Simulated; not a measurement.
## Run report: Al$_{16}$CrGa$_{15}$N$_{32}$, geometry relaxation (part 1 of 3)

System: Al$_{16}$CrGa$_{15}$N$_{32}$ (defect cell, 64 atoms in the cell).
Method: DFT PBE, scalar-relativistic, plane waves, PAW, spin-polarised.

The structure derives from a Materials Project entry. It belongs to a series of runs on one base structure; here: Cr on a Ga site (a), charge +0, atoms relaxed at the host's cell, started again with a moment of 1 μB.

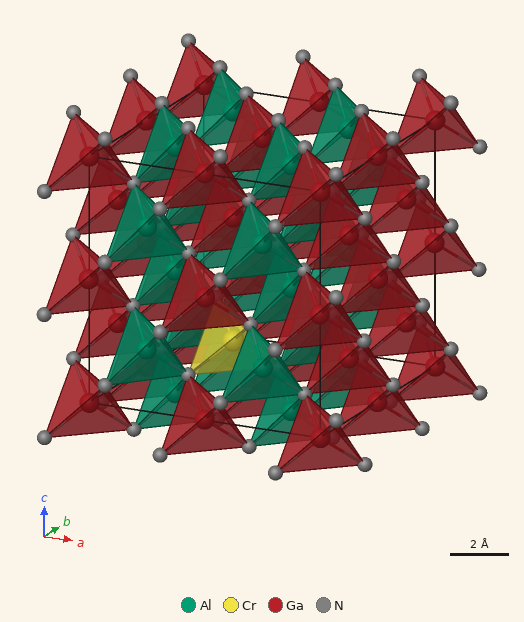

The starting structure (polyhedral view of the cell of the calculation, seen slightly off an axis; polyhedra are completed across the faces of the cell). An atom can appear more than once, as a periodic image.

Summary

| quantity | value |
| --- | --- |
| outcome | converged |
| electrons treated | 417 |
| free energy | −81065.8629 eV |
| Fermi energy | 10.447 eV |
| gap on the k-point mesh | 0.52 eV |
| net moment of the cell | 3.00 μB |
| integrated absolute moment | 3.32 μB |
| final volume | 716.81 Å³ |
| largest force (length of the vector) at the end | 0.017 eV/Å |
| hardware | 4 threads of Intel Xeon (Granite Rapids), 32 GiB of memory available, shared host |
| wall time | 17 s (CPU time 63 s) |
| peak memory | 1.4 GiB |

The k-point mesh is coarse (a preliminary or cheap run), so energies and forces are approximate. So coarse a mesh can miss the band edges, so the true gap of this method can be much smaller, or zero. Semilocal DFT without U tends to delocalise the d electrons of such compounds and to underestimate the gap.

Input
```yaml
crystal:
  lattice:
    - [0.0, 0.0, 8.9262815176]
    - [6.3365469518, -6.3365469518, 0.0]
    - [6.3365469518, 6.3365469518, 0.0]
  atoms:
    - { symbol: Al, position: [0.2482454015, 0.0002516094, 0.2515422551] }
    - { symbol: Al, position: [0.7517545985, 0.0002516094, 0.2484577449] }
    - { symbol: Al, position: [0.2482454015, 0.4997483906, 0.2484577449] }
    - { symbol: Al, position: [0.7517545985, 0.4997483906, 0.2515422551] }
    - { symbol: Al, position: [0.2482454015, 0.2484577449, 0.4997483906] }
    - { symbol: Al, position: [0.7517545985, 0.2515422551, 0.4997483906] }
    - { symbol: Al, position: [0.2505269881, 8.54642e-05, 0.749570388] }
    - { symbol: Al, position: [0.7494730119, 8.54642e-05, 0.750429612] }
    - { symbol: Al, position: [0.2505269881, 0.750429612, 0.4999145358] }
    - { symbol: Al, position: [0.7494730119, 0.749570388, 0.4999145358] }
    - { symbol: Al, position: [0.2505269881, 0.4999145358, 0.750429612] }
    - { symbol: Al, position: [0.7494730119, 0.4999145358, 0.749570388] }
    - { symbol: Al, position: [0.2482454015, 0.2515422551, 0.0002516094] }
    - { symbol: Al, position: [0.7517545985, 0.2484577449, 0.0002516094] }
    - { symbol: Al, position: [0.2505269881, 0.749570388, 8.54642e-05] }
    - { symbol: Al, position: [0.7494730119, 0.750429612, 8.54642e-05] }
    - { symbol: Cr, position: [0.5, 0.25, 0.25], spin: 1.0 }
    - { symbol: Ga, position: [0.0, 0.25, 0.25] }
    - { symbol: Ga, position: [0.5, 0.75, 0.25] }
    - { symbol: Ga, position: [0.0, 0.75, 0.25] }
    - { symbol: Ga, position: [0.4990722741, 0.4981713062, 0.4981713062] }
    - { symbol: Ga, position: [0.0017585813, 0.5008099152, 0.5008099152] }
    - { symbol: Ga, position: [0.5, 0.25, 0.75] }
    - { symbol: Ga, position: [0.0, 0.25, 0.75] }
    - { symbol: Ga, position: [0.5009277259, 0.0018286938, 0.4981713062] }
    - { symbol: Ga, position: [-0.0017585813, -0.0008099152, 0.5008099152] }
    - { symbol: Ga, position: [0.5, 0.75, 0.75] }
    - { symbol: Ga, position: [0.0, 0.75, 0.75] }
    - { symbol: Ga, position: [0.5009277259, 0.4981713062, 0.0018286938] }
    - { symbol: Ga, position: [-0.0017585813, 0.5008099152, -0.0008099152] }
    - { symbol: Ga, position: [0.4990722741, 0.0018286938, 0.0018286938] }
    - { symbol: Ga, position: [0.0017585813, -0.0008099152, -0.0008099152] }
    - { symbol: "N", position: [0.3650163139, 0.1281710655, 0.1281710655] }
    - { symbol: "N", position: [0.8716107693, 0.1238743368, 0.1238743368] }
    - { symbol: "N", position: [0.3697041473, 0.6242997545, 0.1250910992] }
    - { symbol: "N", position: [0.8683246972, 0.6259021825, 0.1251100977] }
    - { symbol: "N", position: [0.3650163139, 0.3718289345, 0.3718289345] }
    - { symbol: "N", position: [0.8716107693, 0.3761256632, 0.3761256632] }
    - { symbol: "N", position: [0.3697041473, 0.1250910992, 0.6242997545] }
    - { symbol: "N", position: [0.8683246972, 0.1251100977, 0.6259021825] }
    - { symbol: "N", position: [0.3697041473, 0.8757002455, 0.3749089008] }
    - { symbol: "N", position: [0.8683246972, 0.8740978175, 0.3748899023] }
    - { symbol: "N", position: [0.3694528864, 0.6244768511, 0.6244768511] }
    - { symbol: "N", position: [0.8690126852, 0.6250859997, 0.6250859997] }
    - { symbol: "N", position: [0.3697041473, 0.3749089008, 0.8757002455] }
    - { symbol: "N", position: [0.8683246972, 0.3748899023, 0.8740978175] }
    - { symbol: "N", position: [0.3694528864, 0.8755231489, 0.8755231489] }
    - { symbol: "N", position: [0.8690126852, 0.8749140003, 0.8749140003] }
    - { symbol: "N", position: [0.1316753028, 0.8740978175, 0.1251100977] }
    - { symbol: "N", position: [0.6302958527, 0.8757002455, 0.1250910992] }
    - { symbol: "N", position: [0.1283892307, 0.3761256632, 0.1238743368] }
    - { symbol: "N", position: [0.6349836861, 0.3718289345, 0.1281710655] }
    - { symbol: "N", position: [0.1283892307, 0.1238743368, 0.3761256632] }
    - { symbol: "N", position: [0.6349836861, 0.1281710655, 0.3718289345] }
    - { symbol: "N", position: [0.1309873148, 0.8749140003, 0.6250859997] }
    - { symbol: "N", position: [0.6305471136, 0.8755231489, 0.6244768511] }
    - { symbol: "N", position: [0.1316753028, 0.6259021825, 0.3748899023] }
    - { symbol: "N", position: [0.6302958527, 0.6242997545, 0.3749089008] }
    - { symbol: "N", position: [0.1316753028, 0.3748899023, 0.6259021825] }
    - { symbol: "N", position: [0.6302958527, 0.3749089008, 0.6242997545] }
    - { symbol: "N", position: [0.1316753028, 0.1251100977, 0.8740978175] }
    - { symbol: "N", position: [0.6302958527, 0.1250910992, 0.8757002455] }
    - { symbol: "N", position: [0.1309873148, 0.6250859997, 0.8749140003] }
    - { symbol: "N", position: [0.6305471136, 0.6244768511, 0.8755231489] }
  host:
    lattice:
      - [3.1682734759, 0.0, 0.0]
      - [0.0, 3.1682734759, 0.0]
      - [0.0, 0.0, 4.4631407588]
    atoms:
      - { symbol: Al, position: [0.5, 0.5, 0.5] }
      - { symbol: Ga, position: [0.0, 0.0, 0.0] }
      - { symbol: "N", position: [0.5, 0.0, 0.7382749162] }
      - { symbol: "N", position: [0.0, 0.5, 0.2617250838] }
basis:
  ecutwfc: 420
  xc_grid: 2
kpoints:
  mp_grid: { grid: [1, 1, 1], shift: [0.0, 0.0, 0.0] }
hamiltonian:
  xc: pbe
scf:
  occupations: { method: gaussian, width: 0.01 }
output:
  forces: true
  stress: false
  eigenvalues: true
  populations: true
  charged_corrections:
    defect_position: [0.5, 0.25, 0.25]
    epsilon: [[9.6244, 0.0, 0.0], [0.0, 9.6244, 0.0], [0.0, 0.0, 9.6691]]
magnetization:
  spin_polarized: true
relax:
  adjacent_minimum: "off"
  f_tol: 0.025
  max_steps: 45
```

Launch command:
```bash
dft run input.yaml --threads 4 --pin off --max-ram 10240MiB --backend cpu --events-out ev --progress --plain --runs-dir out
```

Log
```
Engine: dft, x86_64-unknown-linux-gnu
Pseudopotentials: kind: paw
Pseudopotential: Al, paw, valence charge 3, recommended cutoff 420 eV (normal), Al.paw
Pseudopotential: Cr, paw, valence charge 14, recommended cutoff 420 eV (normal), Cr.paw
Pseudopotential: Ga, paw, valence charge 13, recommended cutoff 420 eV (normal), Ga.paw
Pseudopotential: N, paw, valence charge 5, recommended cutoff 420 eV (normal), N.paw
Functional definition: PBE
  parameter kappa = 0.804
  parameter beta = 0.06672455060314922
  exchange = pbe_x(kappa = kappa, mu = beta*pi^2/3)
  correlation = pbe_c(beta = beta)
Crystal: 64 atoms, lattice volume = 716.813 Å³
Basis set: ecut = 420 eV, 13965 PW (Γ), exchange–correlation on 120×120×120 points (8 copies of the dense FFT grid, shifted against one another)
Bands: 273, of which v1, the nominal top of the filled ones, is band 209 counted from 1 (208 counted from 0)
Symmetry: 8 space group operations
Space group: P-42m (ITA 111), of the structure as read, at distance tolerance 8.9e-5 Å
Magnetic group: BNS 111.251 (UNI 911), of the structure as read, at distance tolerance 8.9e-5 Å
k-points: 1
Non-local potential: Al, projectors of the file, l = 0: 2, l = 1: 2, l = 2: 1
Non-local potential: Cr, projectors of the file, l = 0: 3, l = 1: 2, l = 2: 3, l = 3: 1
Non-local potential: Ga, projectors of the file, l = 0: 2, l = 1: 2, l = 2: 3, l = 3: 1
Non-local potential: N, projectors of the file, l = 0: 2, l = 1: 2, l = 2: 1
PAW form: soft (Blöchl's): semilocal exchange-correlation on the pseudo side does not see the compensation charge
PAW one-centre angular grid: Al, 110 points (default); XC on 64 Gauss nodes
PAW one-centre angular grid: Cr, 590 points (default); XC on 64 Gauss nodes
PAW one-centre angular grid: Ga, 590 points (default); XC on 64 Gauss nodes
PAW one-centre angular grid: N, 110 points (default); XC on 64 Gauss nodes
Initial density: superposition of atomic densities (chi_scale 0.1, normalization cell, long waves kept (reshape's long-wave potential 0.10 eV rms))
Starting moments: Σ|m| = 1 μB on 1 of 64 sites
Initial wavefunctions: pseudopotential atomic-orbital guess
Functional: x = pbe(κ = 0.804, μ = 0.2195149727645171), c = pbe(β = 0.06672455060314922)
SCF iter   1: F=—  HF=-81095.349781 eV  |F-HF|=—  |Δ(HF+E_count)|=         —  Δρ=5.99e-2 (↑5.99e-2 ↓5.96e-2)  dr2=1.06e2  dr2_m=2.93e-1  M=1.482 μB ∫|m|=1.524 μB  β_m=0.30  ethr=3.10e-3  ⟨swp⟩=6.0  Hψ=2145  notcnv=0  defer=19
Mixer restart at iter 1: flushing history
preconditioner: auto → Resta (q_TF=auto, 2.493 Å⁻¹)  ε∞=4.2  [insulator: Δε(μ)=0.462 eV  Ē_g=15.798 eV  σ=0.010 eV  W_gap=0.52  n_scr=178 (ndim 8)  ℏωp=28.0 eV  f_vac=0.000  D(μ)=147.98/eV (n_scr^D=2776)  ε∞_Penn≈4.2]
spin=Collinear: Resta preconditioning applied to the charge; magnetization (m = ρ↑ − ρ↓) channel mixes plain (no charge-response kernel on spin).
SCF iter   2: F=—  HF=-81072.699460 eV  |F-HF|=—  |Δ(HF+E_count)|=    2.27e1  Δρ=3.35e-2 (↑3.35e-2 ↓3.28e-2)  dr2=2.88e1  dr2_m=4.70e-1  M=1.971 μB ∫|m|=1.976 μB  β_m=0.45  ethr=3.10e-3  ⟨swp⟩=2.0  Hψ=1047  notcnv=0  defer=117
SCF iter   3: F=—  HF=-81065.499336 eV  |F-HF|=—  |Δ(HF+E_count)|=    7.20e0  Δρ=1.59e-2 (↑1.43e-2 ↓1.59e-2)  dr2=2.62e0  dr2_m=4.95e-1  M=2.896 μB ∫|m|=2.903 μB  β_m=0.69  ethr=3.10e-3  ⟨swp⟩=2.0  Hψ=796  notcnv=0  defer=117
SCF iter   4: F=—  HF=-81065.892762 eV  |F-HF|=—  |Δ(HF+E_count)|=   3.93e-1  Δρ=9.90e-3 (↑9.90e-3 ↓2.50e-3)  dr2=8.68e-1  dr2_m=1.36e-1  M=3.000 μB ∫|m|=3.139 μB  β_m=0.65  ethr=6.29e-4  ⟨swp⟩=3.0  Hψ=1029  notcnv=0  defer=114
SCF iter   5: F=—  HF=-81065.842172 eV  |F-HF|=—  |Δ(HF+E_count)|=   5.06e-2  Δρ=2.66e-3 (↑1.75e-3 ↓2.66e-3)  dr2=7.07e-2  dr2_m=8.91e-3  M=3.000 μB ∫|m|=3.215 μB  β_m=0.63  ethr=2.08e-4  ⟨swp⟩=3.5  Hψ=1040  notcnv=0  defer=114
SCF iter   6: F=—  HF=-81065.857543 eV  |F-HF|=—  |Δ(HF+E_count)|=         —  Δρ=1.59e-3 (↑1.59e-3 ↓1.30e-3)  dr2=6.88e-3  dr2_m=1.09e-2  M=3.000 μB ∫|m|=3.269 μB  β_m=0.63  ethr=1.69e-5  ⟨swp⟩=3.5  Hψ=1032  notcnv=0  defer=114
Mixer restart at iter 6: flushing history
SCF iter   7: F=—  HF=-81065.860934 eV  |F-HF|=—  |Δ(HF+E_count)|=   3.39e-3  Δρ=7.53e-4 (↑5.38e-4 ↓7.53e-4)  dr2=1.98e-3  dr2_m=2.21e-3  M=3.000 μB ∫|m|=3.286 μB  β_m=0.82  ethr=1.65e-6  ⟨swp⟩=2.5  Hψ=979  notcnv=0  defer=114
SCF iter   8: F=—  HF=-81065.863479 eV  |F-HF|=—  |Δ(HF+E_count)|=   2.54e-3  Δρ=6.83e-4 (↑6.83e-4 ↓1.60e-4)  dr2=3.84e-3  dr2_m=6.23e-4  M=3.000 μB ∫|m|=3.308 μB  β_m=0.65  ethr=4.74e-7  ⟨swp⟩=3.0  Hψ=983  notcnv=0  defer=114
SCF iter   9: F=—  HF=-81065.862900 eV  |F-HF|=—  |Δ(HF+E_count)|=   5.78e-4  Δρ=5.38e-5 (↑5.38e-5 ↓4.81e-5)  dr2=3.90e-5  dr2_m=9.22e-6  M=3.000 μB ∫|m|=3.312 μB  β_m=0.83  ethr=4.74e-7  ⟨swp⟩=3.0  Hψ=981  notcnv=0  defer=114
SCF iter  10: F=—  HF=-81065.862933 eV  |F-HF|=—  |Δ(HF+E_count)|=   3.23e-5  Δρ=3.98e-5 (↑3.98e-5 ↓3.00e-5)  dr2=3.01e-5  dr2_m=1.38e-6  M=3.000 μB ∫|m|=3.315 μB  β_m=0.66  ethr=9.35e-9  ⟨swp⟩=2.0  Hψ=1003  notcnv=0  defer=114
SCF iter  11: F=—  HF=-81065.862926 eV  |F-HF|=—  |Δ(HF+E_count)|=   6.98e-6  Δρ=8.76e-6 (↑8.76e-6 ↓8.76e-6)  dr2=2.95e-6  dr2_m=3.23e-8  M=3.000 μB ∫|m|=3.315 μB  β_m=0.83  ethr=7.23e-9  ⟨swp⟩=2.0  Hψ=951  notcnv=0  defer=114
SCF iter  12: F=-81065.862926 eV  HF=-81065.862927 eV  |F-HF|=7.26e-7  |Δ(HF+E_count)|=   7.68e-7  Δρ=4.68e-6 (↑4.68e-6 ↓4.23e-6)  dr2=8.17e-7  dr2_m=5.25e-9  M=3.000 μB ∫|m|=3.315 μB  ethr=7.07e-10  ⟨swp⟩=15.5  Hψ=3379  notcnv=0
SCF 1 converged in 12 iterations: F = -81065.862926 eV  dr2 = 8.17e-7
  greatest PAW one-centre occupation: 1.000 electrons in one spin orbital (limit 2), on the Cr atom at site 16 (counted from 0), in its partial waves of l = 0
relax step   1: F+E_penalty+E_count = -81065.86292583 eV  Δ(F+E_penalty+E_count) = +0.000e0 eV  max|allowed force component| = 1.223e-2 eV/Å  Δτ_max = 0.0000 Å  (12 SCF iters, dr2 threshold 1.56e-5 eV, accepted)
Initial density: handed on by an earlier stage of this run
Starting moments: Σ|m| = 1 μB on 1 of 64 sites; this step starts from the density that it was given
Initial wavefunctions: those handed on with the density
iter 1 solved again at ethr=3.51e-11 eV; its pass at ethr=3.10e-3 eV (dr2=1.46e-7 eV) is discarded
SCF iter   1: F=—  HF=-81065.862926 eV  |F-HF|=—  |Δ(HF+E_count)|=         —  Δρ=2.35e-6 (↑2.26e-6 ↓2.35e-6)  dr2=1.46e-7  dr2_m=8.48e-9  M=3.000 μB ∫|m|=3.315 μB  β_m=0.65  ethr=3.51e-11  ⟨swp⟩=1.0  Hψ=1272  notcnv=0
preconditioner: auto → Resta (q_TF=auto, 2.493 Å⁻¹)  ε∞=4.5  [insulator: Δε(μ)=0.517 eV  Ē_g=15.065 eV  σ=0.010 eV  W_gap=1.00  n_scr=178 (ndim 8)  ℏωp=28.0 eV  f_vac=0.000  D(μ)=0.00/eV (n_scr^D=0)  ε∞_Penn≈4.5]
spin=Collinear: Resta preconditioning applied to the charge; magnetization (m = ρ↑ − ρ↓) channel mixes plain (no charge-response kernel on spin).
SCF iter   2: F=—  HF=-81065.862926 eV  |F-HF|=—  |Δ(HF+E_count)|=   3.01e-8  Δρ=1.61e-6 (↑1.58e-6 ↓1.61e-6)  dr2=3.93e-8  dr2_m=5.10e-9  M=3.000 μB ∫|m|=3.315 μB  β_m=0.47  ethr=3.51e-11  ⟨swp⟩=2.0  Hψ=963  notcnv=0
SCF iter   3: F=-81065.862926 eV  HF=-81065.862926 eV  |F-HF|=1.55e-8  |Δ(HF+E_count)|=   1.12e-9  Δρ=1.10e-6 (↑8.78e-7 ↓1.10e-6)  dr2=3.68e-8  dr2_m=1.42e-9  M=3.000 μB ∫|m|=3.315 μB  ethr=9.42e-12  ⟨swp⟩=1.5  Hψ=1505  notcnv=0
SCF 2 converged in 3 iterations: F = -81065.862926 eV  dr2 = 3.68e-8
relax step   2: F+E_penalty+E_count = -81065.86292647 eV  Δ(F+E_penalty+E_count) = -6.452e-7 eV  max|allowed force component| = 1.213e-2 eV/Å  Δτ_max = 0.0000 Å  (3 SCF iters, accepted)
```

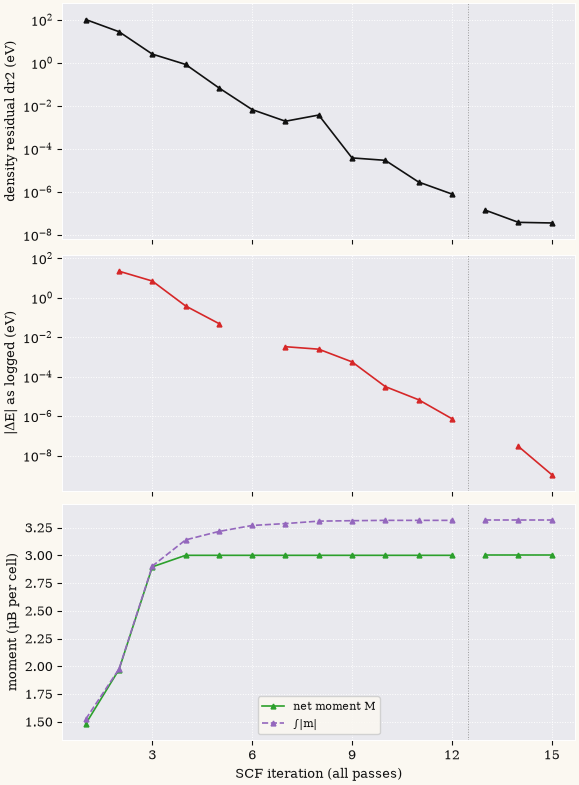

Convergence of the self-consistent field: density residual dr2, size of the energy change and magnetic moment against the SCF iteration. The dotted lines part the SCF passes of the relaxation: geometry steps, rejected trials and re-solves on a re-selected basis. The passes take 12 and 3 iterations. The net moment goes from 1.5 to 3.0 μB per cell.

```
SCF converged after 3 iterations
Magnetization: 3.0000 μB (210.0000 up, 207.0000 down)
Absolute magnetization: 3.3177 μB (∫|ρ↑−ρ↓|, with the PAW one-centre terms)
Spin contamination: 0.0428 ħ² per cell (⟨S²⟩ above its minimum at these occupations)
```
